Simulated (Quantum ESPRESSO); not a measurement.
# Magnetic state of MnS2 from several starts

Wanted: the moments of MnS2 and the energy of each order that was tried.

Program: Quantum ESPRESSO 7.5. Level of theory: LDA; plane waves with GBRV 1.5 LDA potentials, no spin-orbit coupling. Results are calculated unless marked as measured.

**1. The structure**

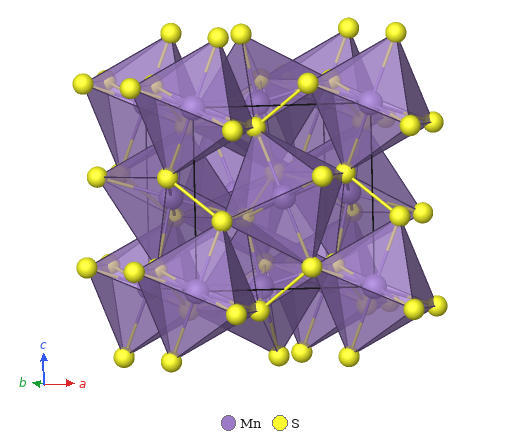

The starting structure, seen slightly off an axis (manganese light purple, sulfur yellow). Some periodic images of atoms are drawn too.

The cell comes from Materials Project 2023-11-01, a database of computed structures, and need not be the stable phase.

**2. Run 1, typed as ferro ++++**

The signs are those of the starting moments on the seeded atoms, the atoms that are given a moment.

Contents of pw.in:

```
&CONTROL
  calculation = 'scf'
  prefix = 'pwscf'
  outdir = './tmp'
  pseudo_dir = './pseudo'
  disk_io = 'nowf'
/
&SYSTEM
  ibrav = 0
  nat = 12
  ntyp = 2
  ecutwfc = 40
  ecutrho = 280
  nbnd = 79
  occupations = 'smearing'
  smearing = 'fd'
  degauss = 0.00367493
  nspin = 2
  starting_magnetization(1) = 0.3
  starting_magnetization(2) = 0
/
&ELECTRONS
  conv_thr = 2.4d-08
  electron_maxstep = 150
  mixing_beta = 0.3
/
ATOMIC_SPECIES
Mn     54.9380 mn_lda_v1.5.uspp.F.UPF
S      32.0600 s_lda_v1.4.uspp.F.UPF
CELL_PARAMETERS angstrom
   5.5231540000    0.0000000000    0.0000000000
   0.0000000000    5.5231540000    0.0000000000
   0.0000000000    0.0000000000    5.5231540000
ATOMIC_POSITIONS crystal
Mn      0.5000000000    0.5000000000    0.0000000000
Mn      0.5000000000    0.0000000000    0.5000000000
Mn      0.0000000000    0.5000000000    0.5000000000
Mn      0.0000000000    0.0000000000    0.0000000000
S       0.1192130000    0.8807870000    0.3807870000
S       0.8807870000    0.3807870000    0.1192130000
S       0.3807870000    0.1192130000    0.8807870000
S       0.6192130000    0.6192130000    0.6192130000
S       0.8807870000    0.1192130000    0.6192130000
S       0.1192130000    0.6192130000    0.8807870000
S       0.6192130000    0.8807870000    0.1192130000
S       0.3807870000    0.3807870000    0.3807870000
K_POINTS automatic
4 4 4 0 0 0
```

Run with:

```sh
OMP_NUM_THREADS=1 mpirun -n 4 pw.x -nk 4 -in pw.in > pw.out
```

The log of the run:

```text
Program PWSCF v.7.5 starts

     Message from routine setup:
     using ibrav=0 with symmetry is DISCOURAGED, use correct ibrav instead

     K-points division:     npool     =       4
     Subspace diagonalization in iterative solution of the eigenvalue problem:

     G-vector sticks info
     --------------------
     sticks:   dense  smooth     PW     G-vecs:    dense   smooth      PW
     Sum        2425    1373    405                89775    38911    6187

     Using Slab Decomposition

     bravais-lattice index     =            0
     lattice parameter (alat)  =      10.4372  a.u.
     unit-cell volume          =    1136.9937 (a.u.)^3
     number of atoms/cell      =           12
     number of atomic types    =            2
     number of electrons       =       108.00
     number of Kohn-Sham states=           79
     kinetic-energy cutoff     =      40.0000  Ry
     charge density cutoff     =     280.0000  Ry
     scf convergence threshold =      2.4E-08
     mixing beta               =       0.3000
     number of iterations used =            8  plain     mixing
     Exchange-correlation=  SLA  PZ   NOGX NOGC
                           (   1   1   0   0   0   0   0)

     celldm(1)=  10.437248  celldm(2)=   0.000000  celldm(3)=   0.000000
     celldm(4)=   0.000000  celldm(5)=   0.000000  celldm(6)=   0.000000

     crystal axes: (cart. coord. in units of alat)
               a(1) = (   1.000000   0.000000   0.000000 )
               a(2) = (   0.000000   1.000000   0.000000 )
               a(3) = (   0.000000   0.000000   1.000000 )

     reciprocal axes: (cart. coord. in units 2 pi/alat)
               b(1) = (  1.000000  0.000000  0.000000 )
               b(2) = (  0.000000  1.000000  0.000000 )
               b(3) = (  0.000000  0.000000  1.000000 )

     PseudoPot. # 1 for Mn read from file:
     mn_lda_v1.5.uspp.F.UPF
     Pseudo is Ultrasoft + core correction, Zval = 15.0
     Generated by new atomic code, or converted to UPF format
     Using radial grid of  859 points,  6 beta functions with:
                l(1) =   0
                l(2) =   0
                l(3) =   1
                l(4) =   1
                l(5) =   2
                l(6) =   2
     Q(r) pseudized with  8 coefficients,  rinner =    0.950   0.950   0.950
                                                       0.950   0.950

     PseudoPot. # 2 for S  read from file:
     s_lda_v1.4.uspp.F.UPF
     Pseudo is Ultrasoft + core correction, Zval =  6.0
     Generated by new atomic code, or converted to UPF format
     Using radial grid of  907 points,  6 beta functions with:
                l(1) =   0
                l(2) =   0
                l(3) =   1
                l(4) =   1
                l(5) =   2
                l(6) =   2
     Q(r) pseudized with  8 coefficients,  rinner =    1.300   1.300   1.300
                                                       1.300   1.300

     atomic species   valence    mass     pseudopotential
     Mn               15.00    54.93800     Mn( 1.00)
     S                 6.00    32.06000     S ( 1.00)

     Starting magnetic structure
     atomic species   magnetization
     Mn              0.300
     S               0.000

     24 Sym. Ops., with inversion, found (18 have fractional translation)

   Cartesian axes

     site n.     atom                  positions (alat units)
         1        Mn     tau(   1) = (   0.5000000   0.5000000   0.0000000  )
         2        Mn     tau(   2) = (   0.5000000   0.0000000   0.5000000  )
         3        Mn     tau(   3) = (   0.0000000   0.5000000   0.5000000  )
         4        Mn     tau(   4) = (   0.0000000   0.0000000   0.0000000  )
         5        S      tau(   5) = (   0.1192130   0.8807870   0.3807870  )
         6        S      tau(   6) = (   0.8807870   0.3807870   0.1192130  )
         7        S      tau(   7) = (   0.3807870   0.1192130   0.8807870  )
         8        S      tau(   8) = (   0.6192130   0.6192130   0.6192130  )
         9        S      tau(   9) = (   0.8807870   0.1192130   0.6192130  )
        10        S      tau(  10) = (   0.1192130   0.6192130   0.8807870  )
        11        S      tau(  11) = (   0.6192130   0.8807870   0.1192130  )
        12        S      tau(  12) = (   0.3807870   0.3807870   0.3807870  )

     number of k points=    11  Fermi-Dirac smearing, width (Ry)=  0.0037
                       cart. coord. in units 2pi/alat
        k(    1) = (   0.0000000   0.0000000   0.0000000), wk =   0.0156250
        k(    2) = (   0.0000000   0.0000000   0.2500000), wk =   0.0937500
        k(    3) = (   0.0000000   0.0000000  -0.5000000), wk =   0.0468750
        k(    4) = (   0.0000000   0.2500000   0.2500000), wk =   0.1875000
        k(    5) = (   0.0000000   0.2500000  -0.5000000), wk =   0.0937500
        [... 6 further k-points ...]

     Dense  grid:    89775 G-vectors     FFT dimensions: (  60,  60,  60)

     Smooth grid:    38911 G-vectors     FFT dimensions: (  48,  48,  48)

     Check: negative core charge=   -0.000030
     Generating pointlists ...
     new r_m :   0.1718 (alat units)  1.7929 (a.u.) for type    1
     new r_m :   0.1703 (alat units)  1.7780 (a.u.) for type    2

     Initial potential from superposition of free atoms

     starting charge     105.9995, renormalised to     108.0000
     Starting wfcs are   84 randomized atomic wfcs

     Self-consistent Calculation

     iteration #  1     ecut=    40.00 Ry     beta= 0.30
     Davidson diagonalization with overlap
     ethr =  1.00E-02,  avg # of iterations =  5.5

     total energy              =   -1036.49247256 Ry
     estimated scf accuracy    <       4.08711768 Ry

     total magnetization       =    10.50 Bohr mag/cell
     absolute magnetization    =    12.63 Bohr mag/cell

     iteration #  2     ecut=    40.00 Ry     beta= 0.30
     Davidson diagonalization with overlap
     ethr =  3.78E-03,  avg # of iterations =  2.5

     total energy              =   -1037.02017299 Ry
     estimated scf accuracy    <       8.05711912 Ry

     total magnetization       =     5.62 Bohr mag/cell
     absolute magnetization    =     8.68 Bohr mag/cell

     iteration #  3     ecut=    40.00 Ry     beta= 0.30
     Davidson diagonalization with overlap
     ethr =  3.78E-03,  avg # of iterations =  1.5

     total energy              =   -1037.85263836 Ry
     estimated scf accuracy    <       0.24750174 Ry

     total magnetization       =     8.71 Bohr mag/cell
     absolute magnetization    =    11.58 Bohr mag/cell

     [... further iterations left out ...]

     iteration # 13     ecut=    40.00 Ry     beta= 0.30
     Davidson diagonalization with overlap
     ethr =  1.39E-08,  avg # of iterations =  3.0

     total energy              =   -1038.03322465 Ry
     estimated scf accuracy    <       0.00000049 Ry

     total magnetization       =     4.03 Bohr mag/cell
     absolute magnetization    =     5.29 Bohr mag/cell

     iteration # 14     ecut=    40.00 Ry     beta= 0.30
     Davidson diagonalization with overlap
     ethr =  4.52E-10,  avg # of iterations =  6.3

     total energy              =   -1038.03322525 Ry
     estimated scf accuracy    <       0.00000040 Ry

     total magnetization       =     4.03 Bohr mag/cell
     absolute magnetization    =     5.29 Bohr mag/cell

     iteration # 15     ecut=    40.00 Ry     beta= 0.30
     Davidson diagonalization with overlap
     ethr =  3.67E-10,  avg # of iterations =  2.5

     total energy              =   -1038.03322541 Ry
     estimated scf accuracy    <       0.00000009 Ry

     total magnetization       =     4.03 Bohr mag/cell
     absolute magnetization    =     5.28 Bohr mag/cell

     iteration # 16     ecut=    40.00 Ry     beta= 0.30
     Davidson diagonalization with overlap
     ethr =  8.22E-11,  avg # of iterations =  1.7

     Magnetic moment per site  (integrated on atomic sphere of radius R)
     atom   1 (R=0.172)  charge= 12.9523  magn=  1.0441
     atom   2 (R=0.172)  charge= 12.9523  magn=  1.0441
     atom   3 (R=0.172)  charge= 12.9523  magn=  1.0441
     atom   4 (R=0.172)  charge= 12.9523  magn=  1.0441
     atom   5 (R=0.170)  charge=  3.7450  magn= -0.0544
     atom   6 (R=0.170)  charge=  3.7450  magn= -0.0544
     atom   7 (R=0.170)  charge=  3.7450  magn= -0.0544
     atom   8 (R=0.170)  charge=  3.7450  magn= -0.0544
     atom   9 (R=0.170)  charge=  3.7450  magn= -0.0544
     atom  10 (R=0.170)  charge=  3.7450  magn= -0.0544
     atom  11 (R=0.170)  charge=  3.7450  magn= -0.0544
     atom  12 (R=0.170)  charge=  3.7450  magn= -0.0544

     End of self-consistent calculation

     [... lines left out ...]
     the Fermi energy is    11.9781 ev

!    total energy              =   -1038.03322544 Ry
     estimated scf accuracy    <          6.5E-09 Ry
     smearing contrib. (-TS)   =      -0.00596619 Ry
     internal energy E=F+TS    =   -1038.02725924 Ry

     The total energy is F=E-TS. E is the sum of the following terms:
     one-electron contribution =    -501.58926873 Ry
     hartree contribution      =     304.60595265 Ry
     xc contribution           =    -172.67738379 Ry
     ewald contribution        =    -668.36655937 Ry

     total magnetization       =     4.03 Bohr mag/cell
     absolute magnetization    =     5.29 Bohr mag/cell

     convergence has been achieved in  16 iterations

=------------------------------------------------------------------------------=
   JOB DONE.
=------------------------------------------------------------------------------=
```

Wall time 1.8 min (4 MPI ranks of Arm Neoverse V1, shared host); peak memory 0.87 GiB; 7.4 min of CPU time.

Spin moment in the atom's sphere by atom:

```csv
atom,spin moment in the atom's sphere (μB)
Mn1,1.04
Mn2,1.04
Mn3,1.04
Mn4,1.04
S5,-0.05
S6,-0.05
S7,-0.05
S8,-0.05
S9,-0.05
S10,-0.05
S11,-0.05
S12,-0.05
```

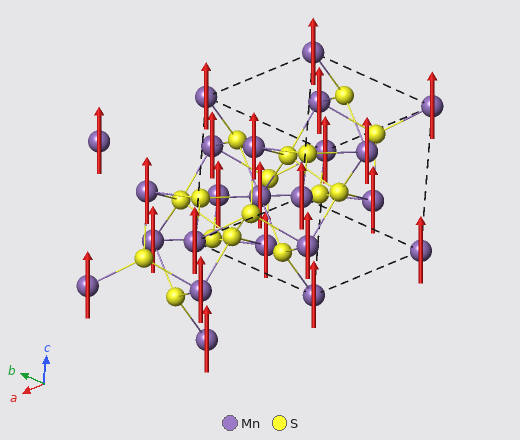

Spin moment in the atom's sphere as arrows, the longest 1.04 μB. Up and down stand for the sign. Arrows give size and sign along the axis of quantisation, drawn up and down the page. Bonds to atoms that aren't drawn are left out. 2×1×1 cells are drawn. Some periodic images of atoms are drawn too.

Numbers from this step:

```yaml
smearing_term_ts: 0.08117 eV
magnetization: 4.029 μB
absolute_magnetization: 5.285 μB
final_state: ferromagnetic
```

**3. Start 2: antiferro ++−−**

pw.in, as its differences from that of step 2:

```diff
@@ -10,6 +10,6 @@
   nat = 12
-  ntyp = 2
+  ntyp = 3
   ecutwfc = 40
   ecutrho = 280
-  nbnd = 79
+  nbnd = 70
   occupations = 'smearing'
@@ -19,3 +19,4 @@
   starting_magnetization(1) = 0.3
-  starting_magnetization(2) = 0
+  starting_magnetization(2) = -0.3
+  starting_magnetization(3) = 0
 /
@@ -27,3 +28,4 @@
 ATOMIC_SPECIES
-Mn     54.9380 mn_lda_v1.5.uspp.F.UPF
+Mn1    54.9380 mn_lda_v1.5.uspp.F.UPF
+Mn2    54.9380 mn_lda_v1.5.uspp.F.UPF
 S      32.0600 s_lda_v1.4.uspp.F.UPF
@@ -34,6 +36,6 @@
 ATOMIC_POSITIONS crystal
-Mn      0.5000000000    0.5000000000    0.0000000000
-Mn      0.5000000000    0.0000000000    0.5000000000
-Mn      0.0000000000    0.5000000000    0.5000000000
-Mn      0.0000000000    0.0000000000    0.0000000000
+Mn1     0.5000000000    0.5000000000    0.0000000000
+Mn1     0.5000000000    0.0000000000    0.5000000000
+Mn2     0.0000000000    0.5000000000    0.5000000000
+Mn2     0.0000000000    0.0000000000    0.0000000000
 S       0.1192130000    0.8807870000    0.3807870000
```

The log of the run:

```text
[banner, memory and clock lines left out]
Program PWSCF v.7.5 starts

     Message from routine setup:
     using ibrav=0 with symmetry is DISCOURAGED, use correct ibrav instead

     bravais-lattice index     =            0
     lattice parameter (alat)  =      10.4372  a.u.
     unit-cell volume          =    1136.9937 (a.u.)^3
     number of atoms/cell      =           12
     number of atomic types    =            3
     number of electrons       =       108.00
     number of Kohn-Sham states=           70
     kinetic-energy cutoff     =      40.0000  Ry
     charge density cutoff     =     280.0000  Ry
     scf convergence threshold =      2.4E-08
     mixing beta               =       0.3000
     number of iterations used =            8  plain     mixing
     Exchange-correlation=  SLA  PZ   NOGX NOGC
                           (   1   1   0   0   0   0   0)

     celldm(1)=  10.437248  celldm(2)=   0.000000  celldm(3)=   0.000000
     celldm(4)=   0.000000  celldm(5)=   0.000000  celldm(6)=   0.000000

     crystal axes: (cart. coord. in units of alat)
               a(1) = (   1.000000   0.000000   0.000000 )
               a(2) = (   0.000000   1.000000   0.000000 )
               a(3) = (   0.000000   0.000000   1.000000 )

     reciprocal axes: (cart. coord. in units 2 pi/alat)
               b(1) = (  1.000000  0.000000  0.000000 )
               b(2) = (  0.000000  1.000000  0.000000 )
               b(3) = (  0.000000  0.000000  1.000000 )

     PseudoPot. # 1 for Mn read from file:
     mn_lda_v1.5.uspp.F.UPF
     Pseudo is Ultrasoft + core correction, Zval = 15.0

     PseudoPot. # 2 for Mn read from file:
     mn_lda_v1.5.uspp.F.UPF
     Pseudo is Ultrasoft + core correction, Zval = 15.0

     PseudoPot. # 3 for S  read from file:
     s_lda_v1.4.uspp.F.UPF
     Pseudo is Ultrasoft + core correction, Zval =  6.0

     atomic species   valence    mass     pseudopotential
     Mn1              15.00    54.93800     Mn( 1.00)
     Mn2              15.00    54.93800     Mn( 1.00)
     S                 6.00    32.06000     S ( 1.00)

     Starting magnetic structure
     atomic species   magnetization
     Mn1             0.300
     Mn2            -0.300
     S               0.000

      4 Sym. Ops., with inversion, found ( 2 have fractional translation)

   Cartesian axes

     site n.     atom                  positions (alat units)
         1        Mn1    tau(   1) = (   0.5000000   0.5000000   0.0000000  )
         2        Mn1    tau(   2) = (   0.5000000   0.0000000   0.5000000  )
         3        Mn2    tau(   3) = (   0.0000000   0.5000000   0.5000000  )
         4        Mn2    tau(   4) = (   0.0000000   0.0000000   0.0000000  )
         5        S      tau(   5) = (   0.1192130   0.8807870   0.3807870  )
         6        S      tau(   6) = (   0.8807870   0.3807870   0.1192130  )
         7        S      tau(   7) = (   0.3807870   0.1192130   0.8807870  )
         8        S      tau(   8) = (   0.6192130   0.6192130   0.6192130  )
         9        S      tau(   9) = (   0.8807870   0.1192130   0.6192130  )
        10        S      tau(  10) = (   0.1192130   0.6192130   0.8807870  )
        11        S      tau(  11) = (   0.6192130   0.8807870   0.1192130  )
        12        S      tau(  12) = (   0.3807870   0.3807870   0.3807870  )

     number of k points=    30  Fermi-Dirac smearing, width (Ry)=  0.0037
                       cart. coord. in units 2pi/alat
        k(    1) = (   0.0000000   0.0000000   0.0000000), wk =   0.0156250
        k(    2) = (   0.0000000   0.0000000   0.2500000), wk =   0.0312500
        k(    3) = (   0.0000000   0.0000000  -0.5000000), wk =   0.0156250
        k(    4) = (   0.0000000   0.2500000   0.2500000), wk =   0.0625000
        k(    5) = (   0.0000000   0.2500000  -0.5000000), wk =   0.0312500
        [... 25 further k-points ...]

     Dense  grid:    89775 G-vectors     FFT dimensions: (  60,  60,  60)

     Smooth grid:    38911 G-vectors     FFT dimensions: (  45,  48,  48)

     Check: negative core charge=   -0.000030
     Generating pointlists ...
     new r_m :   0.1718 (alat units)  1.7929 (a.u.) for type    1
     new r_m :   0.1718 (alat units)  1.7929 (a.u.) for type    2
     new r_m :   0.1703 (alat units)  1.7780 (a.u.) for type    3

     Initial potential from superposition of free atoms

     starting charge     105.9995, renormalised to     108.0000
     Starting wfcs are   84 randomized atomic wfcs

     Self-consistent Calculation

     iteration #  1     ecut=    40.00 Ry     beta= 0.30
     Davidson diagonalization with overlap
     ethr =  1.00E-02,  avg # of iterations =  4.4

     total energy              =   -1036.63938171 Ry
     estimated scf accuracy    <       3.87513095 Ry

     total magnetization       =    -0.00 Bohr mag/cell
     absolute magnetization    =    11.73 Bohr mag/cell

     iteration #  2     ecut=    40.00 Ry     beta= 0.30
     Davidson diagonalization with overlap
     ethr =  3.59E-03,  avg # of iterations =  3.2

     total energy              =   -1037.26193855 Ry
     estimated scf accuracy    <       6.13340001 Ry

     total magnetization       =     0.01 Bohr mag/cell
     absolute magnetization    =     9.16 Bohr mag/cell

     [... further iterations left out ...]

     iteration # 18     ecut=    40.00 Ry     beta= 0.30
     Davidson diagonalization with overlap
     ethr =  8.84E-11,  avg # of iterations =  2.9

     total energy              =   -1038.03015934 Ry
     estimated scf accuracy    <       0.00000007 Ry

     total magnetization       =     0.00 Bohr mag/cell
     absolute magnetization    =     5.95 Bohr mag/cell

     iteration # 19     ecut=    40.00 Ry     beta= 0.30
     Davidson diagonalization with overlap
     ethr =  6.70E-11,  avg # of iterations =  1.0

     Magnetic moment per site  (integrated on atomic sphere of radius R)
     atom   1 (R=0.172)  charge= 12.9512  magn=  1.2471
     atom   2 (R=0.172)  charge= 12.9512  magn=  1.2471
     atom   3 (R=0.172)  charge= 12.9511  magn= -1.2466
     atom   4 (R=0.172)  charge= 12.9511  magn= -1.2466
     atom   5 (R=0.170)  charge=  3.7470  magn=  0.0232
     atom   6 (R=0.170)  charge=  3.7470  magn=  0.0232
     atom   7 (R=0.170)  charge=  3.7470  magn= -0.0233
     atom   8 (R=0.170)  charge=  3.7470  magn= -0.0233
     atom   9 (R=0.170)  charge=  3.7470  magn=  0.0232
     atom  10 (R=0.170)  charge=  3.7470  magn=  0.0232
     atom  11 (R=0.170)  charge=  3.7470  magn= -0.0233
     atom  12 (R=0.170)  charge=  3.7470  magn= -0.0233

     End of self-consistent calculation

     [... lines left out ...]
     the Fermi energy is    11.9460 ev

!    total energy              =   -1038.03015933 Ry
     estimated scf accuracy    <       0.00000001 Ry
     smearing contrib. (-TS)   =      -0.00576705 Ry
     internal energy E=F+TS    =   -1038.02439228 Ry

     The total energy is F=E-TS. E is the sum of the following terms:
     one-electron contribution =    -501.55963340 Ry
     hartree contribution      =     304.63170722 Ry
     xc contribution           =    -172.72990673 Ry
     ewald contribution        =    -668.36655937 Ry

     total magnetization       =     0.00 Bohr mag/cell
     absolute magnetization    =     5.95 Bohr mag/cell

     convergence has been achieved in  19 iterations
```

Run time: 4.5 min. Hardware: 4 MPI ranks; peak memory 1.1 GiB; 18 min of CPU time.

Spin moment in the atom's sphere by atom:

```csv
atom,spin moment in the atom's sphere (μB)
Mn1,1.25
Mn2,1.25
Mn3,-1.25
Mn4,-1.25
S5,0.02
S6,0.02
S7,-0.02
S8,-0.02
S9,0.02
S10,0.02
S11,-0.02
S12,-0.02
```

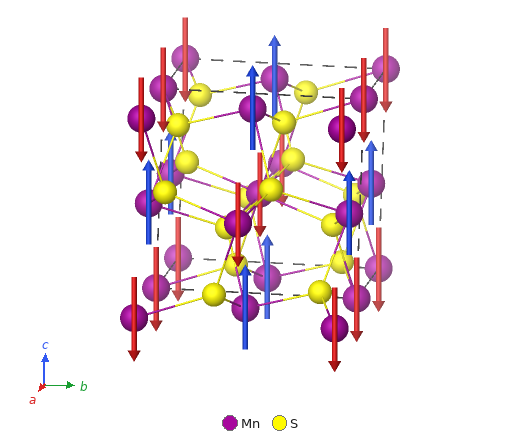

Spin moment in the atom's sphere as arrows, the longest 1.25 μB. Up and down stand for the sign. Arrows give size and sign along the axis of quantisation, drawn up and down the page. The two directions have two colours. Bonds to atoms that aren't drawn are left out. 2×1×1 cells are drawn. Some periodic images of atoms are drawn too.

Read from the output:

```
smearing term TS       : 0.07846 eV
magnetization          : 0 μB
absolute magnetization : 5.953 μB
final state            : antiferromagnetic
```

[end of part 1 of 2]

[Logs and program files are shortened in this print: banners, set-up blocks, solver, clock and traceback lines can be left out without a mark of their own.]

[Logs are printed without paths, hosts, clocks, repeated set-up lines and the standing remarks that a program may print on its own settings, such as how far it seeks lower states.]

[Hosts, paths, dates, database ids (printed as entryN), source tags and the programs' standing remarks are cut or masked in the printed files.]

[Where a cell is said to come from a database of computed structures, the database is the Materials Project.]
